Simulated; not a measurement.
# CaF₂: phonon dispersion

CaF₂ (space group Fm3̄m, No. 225), with a = 5.326 Å. Frequencies computed with LDA in Quantum ESPRESSO and phonopy by finite displacements in a 3 × 3 × 3 supercell (a plane-wave cutoff of 612 eV and 6 × 6 × 6 k-points for the unit cell), at the computed lattice constants.

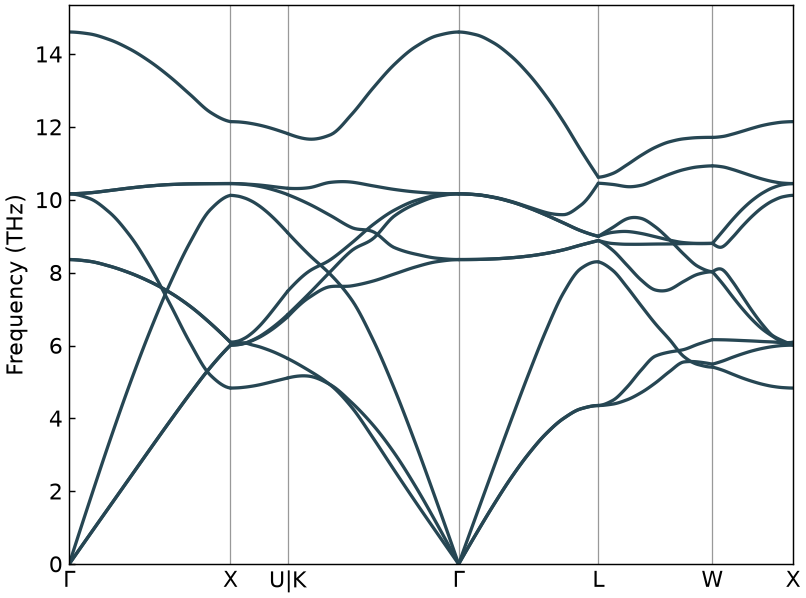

With three atoms in the primitive cell there are nine branches, three of them acoustic. The slopes of the acoustic branches next to Γ give speeds of sound towards X of 3.4 km/s for the two transverse waves and 7.3 km/s for the longitudinal one. Along Γ–L, for example, the two lowest branches coincide: they are the transverse acoustic pair, which reaches 4.35 THz at L. The zero-point energy comes to 50 meV per atom. Close to Γ the long-range electric field of the longitudinal optical vibrations matters: towards X the highest mode starts at 14.61 THz, while without that field no zone-centre mode would lie above 10.17 THz.

Wall times in the study that this comes from, which may hold more runs than are used here (LDA, CaF2, cutoff 45 Ry), on shared hosts:

| program | run | atoms | k-mesh | supercell | hardware | wall time |
| --- | --- | --- | --- | --- | --- | --- |
| Quantum ESPRESSO's pw.x | SCF | 3 | 6×6×6 | – | 8 MPI ranks of Arm Neoverse V2 | 1.4 s |
| Quantum ESPRESSO's pw.x | cell relaxation | 3 | 8×8×8 | – | 8 MPI ranks of Arm Neoverse V2 | 7.5 s |
| Quantum ESPRESSO's pw.x | SCF | 3 | 8×8×8 | – | 8 MPI ranks of Arm Neoverse V2 | 2 s |
| Quantum ESPRESSO's ph.x | phonons by linear response | 3 | 8×8×8 | – | 8 MPI ranks of Arm Neoverse V2 | 30 s |
| Quantum ESPRESSO's pw.x | SCF | 81 in the unit cell | 2×2×2 | 3×3×3 | 4 MPI ranks of Arm Neoverse V2 | 37 min |

Each time is that of one step. Some steps read the files of earlier runs, which need not all be listed here.

[This study's Quantum ESPRESSO runs used version 7.5.]
